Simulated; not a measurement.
**Single-point calculation, with input and output: Fe3Co**

The run: single-point calculation of Fe3Co (P4/mmm, 4 atoms in the cell). Method and program: DFT PBEsol, scalar-relativistic, plane waves, PAW, spin-polarised.

The structure derives from a Materials Project entry. It belongs to a series of runs on one base structure; here: the database's cell and atoms. Figures and captions count atoms from 1; the log counts them from 0 in places.

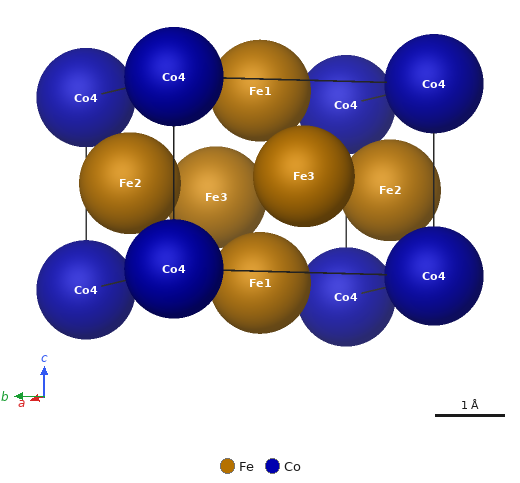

Fig. 1: The structure (spheres-only view of the cell of the calculation, seen at an oblique angle; atoms are numbered from 1 in the order of the input).

**Input file**
```yaml
crystal:
  lattice:
    - [4.023579445, 0.0, 0.0]
    - [0.0, 4.023579445, 0.0]
    - [0.0, 0.0, 2.82770517]
  atoms:
    - { symbol: Fe, position: [0.5, 0.5, 0.0], spin: 2.48 }
    - { symbol: Fe, position: [0.5, 0.0, 0.5], spin: 2.8 }
    - { symbol: Fe, position: [0.0, 0.5, 0.5], spin: 2.8 }
    - { symbol: Co, position: [0.0, 0.0, 0.0], spin: 1.97 }
basis:
  ecutwfc: 420
kpoints:
  mp_grid: { grid: [10, 10, 14] }
hamiltonian:
  xc: pbesol
scf:
  occupations: { method: gaussian, width: 0.1 }
output:
  forces: true
  stress: true
  eigenvalues: true
  populations: true
magnetization:
  spin_polarized: true
```

Command:
```bash
dft run input.yaml --threads 1 --pin off --max-ram 2560MiB --backend cpu --events-out ev --progress --plain --runs-dir out
```

**The program's output**
```
Engine: dft, x86_64-unknown-linux-gnu
Pseudopotentials: kind: paw
Pseudopotential: Fe, paw, valence charge 16, recommended cutoff 420 eV (normal), Fe.paw
Pseudopotential: Co, paw, valence charge 17, recommended cutoff 420 eV (normal), Co.paw
Functional definition: PBEsol
  exchange = pbesol_x
  correlation = pbesol_c
Crystal: 4 atoms, lattice volume = 45.778 Å³
Basis set: ecut = 420 eV, 913 PW (Γ), exchange–correlation on 54×54×40 points (8 copies of the dense FFT grid, shifted against one another)
Bands: 46, of which v1, the nominal top of the filled ones, is band 33 counted from 1 (32 counted from 0)
Symmetry: 16 space group operations
Space group: P4/mmm (ITA 123), of the structure as read, at distance tolerance 3.6e-5 Å
Magnetic group: BNS 123.339 (UNI 999), of the structure as read, at distance tolerance 3.6e-5 Å
k-points: 168 of 1400
Non-local potential: Fe, projectors of the file, l = 0: 3, l = 1: 2, l = 2: 3, l = 3: 1
Non-local potential: Co, projectors of the file, l = 0: 3, l = 1: 2, l = 2: 3, l = 3: 1
PAW form: soft (Blöchl's): semilocal exchange-correlation on the pseudo side does not see the compensation charge
PAW frozen core: Fe, regenerated for the run's functional, and the local potential with it (the file was generated under x = pbe(κ = 0.804, μ = 0.2195149727645171), c = pbe(β = 0.06672455060314922))
PAW frozen core: Co, regenerated for the run's functional, and the local potential with it (the file was generated under x = pbe(κ = 0.804, μ = 0.2195149727645171), c = pbe(β = 0.06672455060314922))
PAW one-centre angular grid: Fe, 590 points (default); XC on 64 Gauss nodes
PAW one-centre angular grid: Co, 590 points (default); XC on 64 Gauss nodes
Initial density: superposition of atomic densities (chi_scale 0.1, normalization cell)
Starting moments: Σ|m| = 10.05 μB on 4 of 4 sites
Initial wavefunctions: pseudopotential atomic-orbital guess
Functional: x = pbesol(κ = 0.804, μ = 0.12345679012345678), c = pbesol(β = 0.046)
SCF iter   1: F=—  HF=-18439.723453 eV  |F-HF|=—  |Δ(HF+E_count)|=         —  Δρ=8.80e-2 (↑6.56e-2 ↓8.80e-2)  dr2=5.98e0  dr2_m=3.68e-1  M=8.974 μB ∫|m|=9.102 μB  β_m=0.30  ethr=3.10e-3  ⟨swp⟩=5.1  Hψ=49151  notcnv=0  defer=234
Mixer restart at iter 1: flushing history
preconditioner: auto → Kerker (q_TF=auto, 2.892 Å⁻¹)  [metal: Δε(μ)=0.002 eV  Ē_g=8.523 eV  σ=0.100 eV  W_gap=0.01  n_scr=18 (ndim 8)  ℏωp=31.5 eV  f_vac=0.000  D(μ)=3.13/eV (n_scr^D=38)]
spin=Collinear: Kerker preconditioning applied to the charge; magnetization (m = ρ↑ − ρ↓) channel mixes plain (no charge-response kernel on spin).
SCF iter   2: F=—  HF=-18437.687357 eV  |F-HF|=—  |Δ(HF+E_count)|=    2.04e0  Δρ=4.83e-2 (↑1.30e-2 ↓4.83e-2)  dr2=6.69e-1  dr2_m=3.16e-1  M=9.335 μB ∫|m|=9.546 μB  β_m=0.37  ethr=3.10e-3  ⟨swp⟩=2.4  Hψ=26280  notcnv=0  defer=1527
SCF iter   3: F=—  HF=-18438.474656 eV  |F-HF|=—  |Δ(HF+E_count)|=   7.87e-1  Δρ=2.10e-2 (↑2.10e-2 ↓2.10e-2)  dr2=3.54e-2  dr2_m=1.63e-1  M=9.387 μB ∫|m|=9.696 μB  β_m=0.63  ethr=1.03e-3  ⟨swp⟩=2.0  Hψ=19391  notcnv=0  defer=1527
SCF iter   4: F=—  HF=-18439.431121 eV  |F-HF|=—  |Δ(HF+E_count)|=   9.56e-1  Δρ=1.62e-2 (↑1.62e-2 ↓1.26e-2)  dr2=1.66e-1  dr2_m=2.48e-2  M=9.292 μB ∫|m|=9.711 μB  β_m=0.73  ethr=5.45e-5  ⟨swp⟩=2.2  Hψ=30188  notcnv=0  defer=1532
SCF iter   5: F=—  HF=-18439.564944 eV  |F-HF|=—  |Δ(HF+E_count)|=   1.34e-1  Δρ=1.27e-2 (↑1.27e-2 ↓2.83e-3)  dr2=6.69e-2  dr2_m=1.26e-2  M=9.278 μB ∫|m|=9.730 μB  β_m=0.66  ethr=5.45e-5  ⟨swp⟩=2.0  Hψ=30638  notcnv=0  defer=1531
SCF iter   6: F=—  HF=-18439.578404 eV  |F-HF|=—  |Δ(HF+E_count)|=   1.35e-2  Δρ=1.99e-3 (↑1.99e-3 ↓1.80e-3)  dr2=1.43e-3  dr2_m=9.74e-4  M=9.226 μB ∫|m|=9.689 μB  β_m=0.83  ethr=5.45e-5  ⟨swp⟩=2.0  Hψ=26915  notcnv=0  defer=1532
SCF iter   7: F=—  HF=-18439.579876 eV  |F-HF|=—  |Δ(HF+E_count)|=   1.47e-3  Δρ=1.35e-3 (↑1.35e-3 ↓1.23e-3)  dr2=1.85e-3  dr2_m=1.66e-4  M=9.228 μB ∫|m|=9.701 μB  β_m=0.78  ethr=2.20e-6  ⟨swp⟩=2.0  Hψ=26667  notcnv=0  defer=1532
SCF iter   8: F=—  HF=-18439.579653 eV  |F-HF|=—  |Δ(HF+E_count)|=   2.24e-4  Δρ=6.37e-4 (↑4.26e-4 ↓6.37e-4)  dr2=4.38e-4  dr2_m=1.46e-5  M=9.224 μB ∫|m|=9.697 μB  β_m=0.75  ethr=2.20e-6  ⟨swp⟩=2.2  Hψ=20977  notcnv=0  defer=1532
SCF iter   9: F=—  HF=-18439.579577 eV  |F-HF|=—  |Δ(HF+E_count)|=   7.56e-5  Δρ=4.13e-4 (↑4.13e-4 ↓2.86e-4)  dr2=1.32e-4  dr2_m=9.56e-6  M=9.223 μB ∫|m|=9.696 μB  β_m=0.73  ethr=6.73e-7  ⟨swp⟩=2.3  Hψ=21723  notcnv=0  defer=1532
SCF iter  10: F=—  HF=-18439.579621 eV  |F-HF|=—  |Δ(HF+E_count)|=   4.44e-5  Δρ=2.31e-4 (↑8.37e-5 ↓2.31e-4)  dr2=2.51e-5  dr2_m=2.98e-6  M=9.221 μB ∫|m|=9.694 μB  β_m=0.86  ethr=2.02e-7  ⟨swp⟩=2.1  Hψ=19514  notcnv=0  defer=1532
SCF iter  11: F=—  HF=-18439.579625 eV  |F-HF|=—  |Δ(HF+E_count)|=   3.74e-6  Δρ=8.60e-5 (↑8.60e-5 ↓6.06e-5)  dr2=5.41e-6  dr2_m=3.91e-7  M=9.220 μB ∫|m|=9.694 μB  β_m=0.93  ethr=3.87e-8  ⟨swp⟩=2.0  Hψ=26127  notcnv=0  defer=1532
SCF iter  12: F=—  HF=-18439.579625 eV  |F-HF|=—  |Δ(HF+E_count)|=   4.01e-7  Δρ=2.97e-5 (↑2.97e-5 ↓1.56e-5)  dr2=5.75e-7  dr2_m=4.23e-8  M=9.221 μB ∫|m|=9.694 μB  β_m=0.94  ethr=8.32e-9  ⟨swp⟩=2.3  Hψ=22977  notcnv=0  defer=1532
SCF iter  13: F=—  HF=-18439.579625 eV  |F-HF|=—  |Δ(HF+E_count)|=   3.51e-8  Δρ=1.25e-5 (↑1.21e-5 ↓1.25e-5)  dr2=1.65e-7  dr2_m=1.07e-8  M=9.221 μB ∫|m|=9.694 μB  β_m=0.94  ethr=8.85e-10  ⟨swp⟩=2.0  Hψ=19747  notcnv=0  defer=1532
SCF iter  14: F=—  HF=-18439.579625 eV  |F-HF|=—  |Δ(HF+E_count)|=   1.08e-8  Δρ=1.07e-6 (↑1.07e-6 ↓5.99e-7)  dr2=8.70e-10  dr2_m=4.17e-11  M=9.221 μB ∫|m|=9.694 μB  β_m=0.88  ethr=2.55e-10  ⟨swp⟩=2.3  Hψ=19618  notcnv=0  defer=1532
SCF iter  15: F=-18439.579625 eV  HF=-18439.579625 eV  |F-HF|=4.33e-10  |Δ(HF+E_count)|=  2.47e-10  Δρ=6.44e-7 (↑5.05e-7 ↓6.44e-7)  dr2=4.84e-10  dr2_m=1.63e-11  M=9.221 μB ∫|m|=9.694 μB  ethr=1.34e-12  ⟨swp⟩=6.0  Hψ=61239  notcnv=0
SCF 1 converged in 15 iterations: F = -18439.579625 eV  dr2 = 4.84e-10
  greatest PAW one-centre occupation: 1.002 electrons in one spin orbital (limit 2), on the Fe atom at site 2 (counted from 0), in its partial waves of l = 1
```

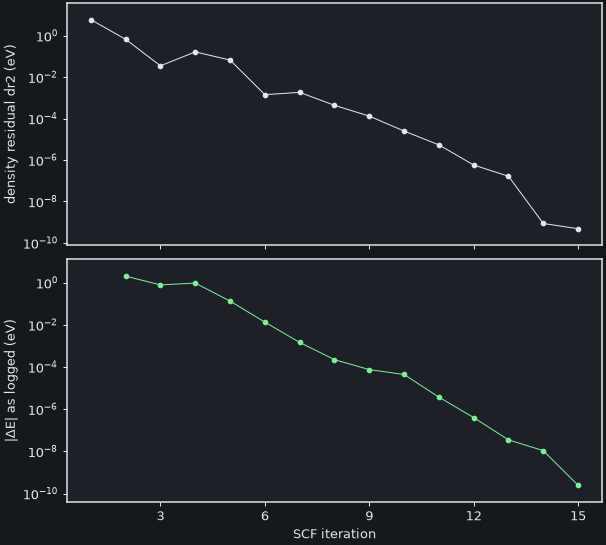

Fig. 2: Convergence of the self-consistent field: density residual dr2 and size of the energy change against the SCF iteration. The residual comes down, with one marked jump up, by a factor of about 5, at step 4.

```
SCF converged after 15 iterations
Magnetization: 9.2208 μB (37.1104 up, 27.8896 down)
Absolute magnetization: 9.6953 μB (∫|ρ↑−ρ↓|, with the PAW one-centre terms)
Spin contamination: 0.1564 ħ² per cell (⟨S²⟩ above its minimum at these occupations)
Per-site moments (μB) at R_I (Å): [(2.3668186146618235, 1.014303615357774), (2.6098645238020337, 1.014303615357774), (2.609864523802033, 1.014303615357774), (1.8089997074363957, 1.014303615357774)]
Free energy (F): -18439.579625 eV
Harris-Foulkes:  -18439.579625 eV  (|F-HF|=4.33e-10)
Internal energy: -18439.567681 eV  (E = F + TS)
E sigma→0 (E₀):  -18439.573653 eV
Entropy (-TS):   -0.011944 eV (-2.986 meV/atom)
Fermi energy:    18.170095 eV
--- Per-component energies (eV) ---
  E_band       = -907.803094
  E_kinetic    = 1502.024360
  E_local      = -9136.465098  (includes V_loc(G=0)·N_el)
  E_nonlocal   = 1118.095277
  E_hartree    = 3823.282052
  E_xc         = -507.962545
  E_vxc        = -657.268314  (∫ρ·V_xc dr)
  E_paw        = -5488.720849  (= ΣΔE_a)
  E_vpaw       = -1380.757554  (= ΣTr[D̂ρ^β])
  E_aug_tail   = 0.002332  (compensation charges beyond the density's cutoff)
  E_ewald      = -9750.549235
  E_core_change = 0.726024  (= ΣΔE_core)
  E_smearing   = -0.011944  (= −TS)
  E_closure    = -0.000000  (closes the sum)
  Σ components = -18439.579625   (vs F -18439.579625, Δ=0.00e0)
--- Forces (eV/Å), atoms counted from 1 ---
  atom   1  Fe     0.00000000     0.00000000     0.00000000
  atom   2  Fe     0.00000000    -0.00000000     0.00000000
  atom   3  Fe     0.00000000     0.00000000     0.00000000
  atom   4  Co    -0.00000000     0.00000000     0.00000000
  max |Σ_I F_I| component: 6.51e-29 eV/Å
--- Stress (GPa, compression-positive) ---
       -7.838798       0.000000       0.000000
        0.000000      -7.838798       0.000000
        0.000000       0.000000      -7.812130
  P = ⅓ Tr σ = -7.8299 GPa (-78.299 kbar)
--- Band table (eV; the first three rows and the last of 336) ---
  k-point 0 ↑: bands = ["-77.7567", "-69.9567", "-69.9413", "-69.5332", "-41.1469", "-41.1393", "-41.1393", "-36.2057", "-36.2057", "-36.1106", "-36.1106", "-36.1076", "-36.0756", "-35.6515", "-35.6515", "-35.6449", "9.3564", "12.9193", "13.0300", "13.1065", "13.1363", "14.5036", "14.5036", "15.4991", "15.5534", "15.5534", "16.5050", "16.5785", "16.8103", "16.9512", "16.9899", "17.1043", "17.7390", "17.7390", "17.8926", "18.2489", "18.2489", "18.2816", "18.2816", "24.8371", "24.9460", "27.4810", "27.4810", "27.7105", "33.2437", "33.3693"]
  k-point 1 ↑: bands = ["-77.7565", "-69.9562", "-69.9410", "-69.5332", "-41.1489", "-41.1389", "-41.1389", "-36.2049", "-36.2049", "-36.1099", "-36.1079", "-36.1079", "-36.0788", "-35.6546", "-35.6546", "-35.6494", "9.4625", "12.9866", "13.1030", "13.1507", "13.1842", "14.4928", "14.4928", "15.5276", "15.5510", "15.5510", "16.5184", "16.5511", "16.8210", "16.9530", "17.0068", "17.0878", "17.3169", "17.3169", "17.8360", "17.8360", "17.8620", "19.1242", "19.1242", "24.8528", "24.9611", "26.9496", "27.6813", "27.6813", "33.2739", "33.9055"]
  k-point 2 ↑: bands = ["-77.7561", "-69.9547", "-69.9403", "-69.5332", "-41.1545", "-41.1379", "-41.1379", "-36.2025", "-36.2025", "-36.1162", "-36.1000", "-36.1000", "-36.0878", "-35.6634", "-35.6634", "-35.6620", "9.7764", "13.1743", "13.2815", "13.3121", "13.3229", "14.4645", "14.4645", "15.5470", "15.5470", "15.6117", "16.4590", "16.5562", "16.6404", "16.6404", "16.8510", "16.9582", "17.0500", "17.0562", "17.5720", "17.5720", "17.7718", "20.1131", "20.1131", "24.9061", "25.0130", "25.3270", "28.2555", "28.2555", "33.3665", "33.9912"]
  k-point 167 ↓: bands = ["-75.5374", "-66.8951", "-66.8951", "-66.7694", "-39.0294", "-38.9784", "-38.9784", "-33.3499", "-33.2818", "-33.2818", "-33.1757", "-33.1059", "-33.0958", "-32.9221", "-32.9221", "-32.8808", "14.2701", "14.3389", "14.3389", "14.3962", "16.1175", "16.3328", "16.3328", "16.5344", "18.3244", "18.4909", "18.4909", "18.6567", "18.9039", "18.9235", "19.4519", "19.4519", "19.8376", "20.0044", "20.0044", "20.0655", "20.2748", "20.6247", "20.6247", "20.9136", "26.1822", "26.4947", "26.4947", "26.7147", "35.9012", "35.9741"]
--- Löwdin populations: 4 sites ---
  site symbol       q [e]    m [muB]
     0     Fe     15.8247     2.4202
     1     Fe     15.7555     2.6577
     2     Fe     15.7555     2.6577
     3     Co     16.7317     1.7791
  spilling = 0.014349 (of n_electrons = 65.000000)
```

**File populations.tsv**
```
# site	symbol	l	j	q_up	q_dn
# orbitals = lowdin
# n_electrons = 65.000000
# spilling = 0.014349
0	Fe	0_3S	-	0.993024	0.993259
0	Fe	0_4S	-	0.450065	0.483531
0	Fe	1_3P	-	2.998386	2.997688
0	Fe	2_3D	-	4.680970	2.227775
1	Fe	0_3S	-	0.993242	0.993665
1	Fe	0_4S	-	0.451432	0.488275
1	Fe	1_3P	-	2.998509	2.998157
1	Fe	2_3D	-	4.763410	2.068764
2	Fe	0_3S	-	0.993242	0.993665
2	Fe	0_4S	-	0.451432	0.488275
2	Fe	1_3P	-	2.998509	2.998157
2	Fe	2_3D	-	4.763410	2.068764
3	Co	0_3S	-	0.993580	0.993701
3	Co	0_4S	-	0.446567	0.495733
3	Co	1_3P	-	2.998774	2.998263
3	Co	2_3D	-	4.816502	2.988584
```

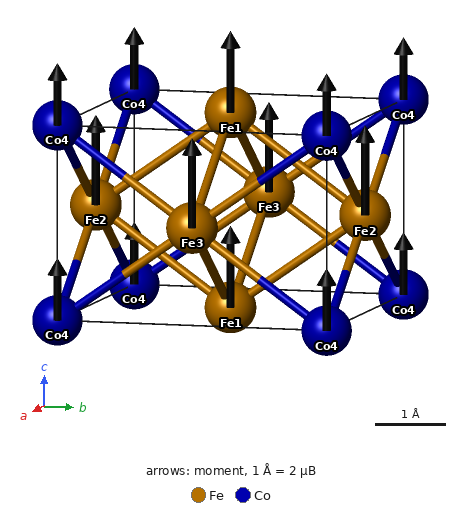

Fig. 3: Magnetic moments of the sites as black arrows (ball-and-stick view of the cell of the calculation, seen slightly off an axis; atoms are numbered from 1 in the order of the input); small moments hardly show. The run is collinear, so the axis drawn is arbitrary. Site moments: Fe2, Fe3 (2.61 μB); Fe1 (2.37 μB); Co4 (1.81 μB). They are counted near the atoms and needn't add up to the moment of the cell.

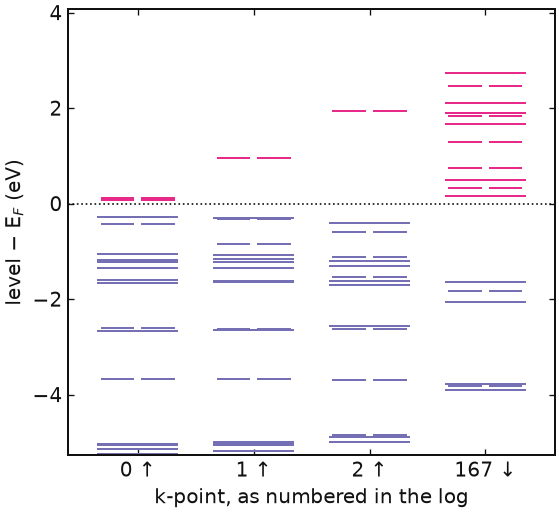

Fig. 4: Kohn–Sham levels near the Fermi level (dotted) at the few k-points that the log prints; levels within 0.02 eV of each other stand side by side. The system is metallic on the full mesh.

**Results in brief**

| quantity | value |
| --- | --- |
| outcome | converged |
| space group (tolerance 0.01 Å) | P4/mmm (123) |
| electrons treated | 65 |
| free energy | −18439.5796 eV |
| Fermi energy | 18.170 eV |
| gap on the k-point mesh | none (metallic) |
| net moment of the cell | 9.22 μB |
| integrated absolute moment | 9.70 μB |
| pressure | −7.83 GPa |
| largest force (length of the vector) | under 0.001 eV/Å |
| hardware | 1 thread of Oxide Virtual Turin-like (Zen 5), 32 GiB of memory available, shared host |
| wall time | 80 s |
| peak memory | 0.85 GiB |

The cell is under a tension of 7.8 GPa at this level, so it is not at its equilibrium volume.
